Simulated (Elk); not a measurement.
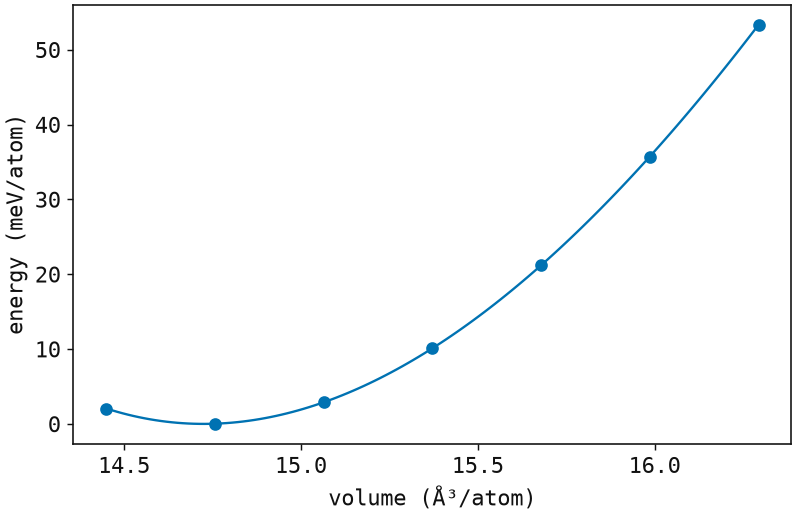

Caption: Energy against volume for Al₃Pd, space group Pm-3m (No. 221).

A third-order Birch–Murnaghan fit gives V0 = 14.72 Å³/atom, B0 = 124 GPa and B′ = 4.6. The energy is 2.06 meV/atom at volume 14.45 Å³/atom and 53.34 meV/atom at 16.29 Å³/atom; the lowest computed point is at volume 14.76 Å³/atom (0.03 meV/atom).

Calculation (Elk 11.2.3 (patched build)): all-electron LAPW DFT, no spin polarisation; energies at scaled volumes of the given cell, shape and fractions fixed, counted from the fit's minimum, third-order Birch-Murnaghan fit. Level: LDA.

k mesh 7×7×7; occupations Fermi–Dirac; smearing width 0.05 eV; potentials APW+lo converged; program settings rgkmax 10.

Cell as given: a = 3.947 Å, b = 3.947 Å, c = 3.947 Å, α = 90.00°, β = 90.00°, γ = 90.00°; 4 atoms.

The LDA equation of state behind this (4 atoms in its input) needed 11 min on 4 threads of Intel Xeon at 2.5 GHz (Skylake/Cascade Lake). Launch command: `OMP_NUM_THREADS=4 elk`. The host was shared, so the time is rough.
